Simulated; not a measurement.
# A sum rule for SrLi₂SnS₄

SrLi₂SnS₄, tetragonal, space group I4̄2m (No. 121); a = 6.659 Å and c = 7.918 Å. The run used PBE and spin–orbit coupling, for independent particles, on a mesh of 6 × 6 × 6 k-points, with Gaussian lines of 0.17 eV full width. The field points along the optic axis.

All transitions between bands add to the electrons' share of the dielectric constant, ε∞, each weighted by the inverse of its energy.

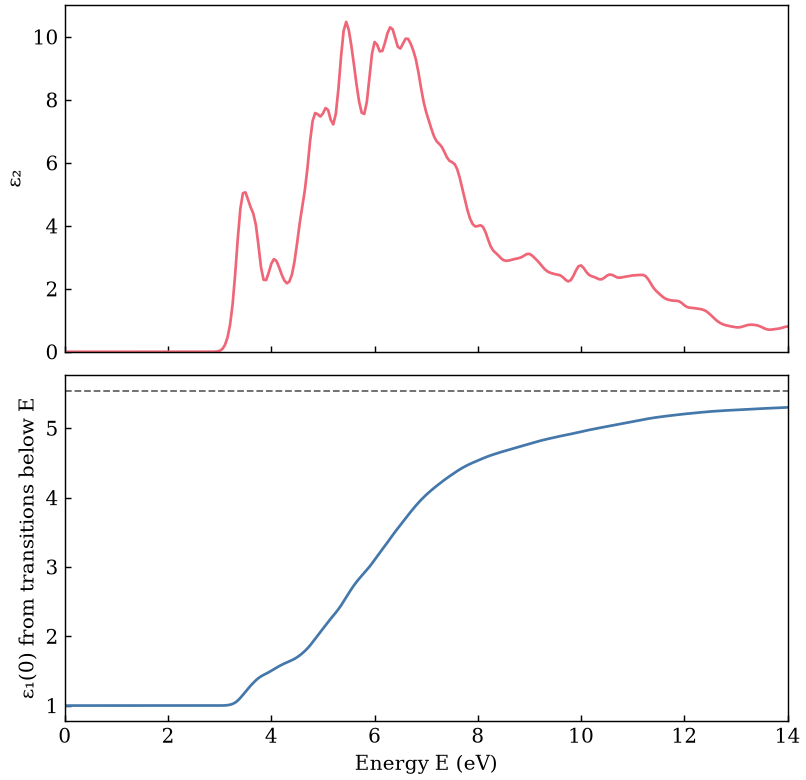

The lower curve adds up the transitions by ε₁(0) = 1 + (2/π) ∫ ε₂(E)/E dE, from zero to the energy on the axis. The dashed line marks where the run's own curve of ε₁ starts, 5.54. Half of what exceeds 1 is reached at 6.2 eV; transitions above 8 eV add 1.01. The integral ends at 5.30, so a small part comes from transitions beyond the plot. Weighted with E instead of 1/E, the same integral counts electrons: up to 14 eV it comes to 24.9 electrons for each SrLi₂SnS₄.

Local fields, left out here, as a rule lower ε∞. The attraction between electron and hole is left out; it would move strength to lower energies. PBE as a rule gives too small a gap, and with it too large a dielectric constant.

Values given without a source come from calculations.

The run (SCF and optical response, PBE, spin-orbit, SrLi2SnS4, 8 atoms, k-mesh 5×5×5, cutoff 420 eV, dense mesh 6×6×6) took 3.8 min on 4 threads of Intel Xeon 6975P-C (Granite Rapids), shared host.
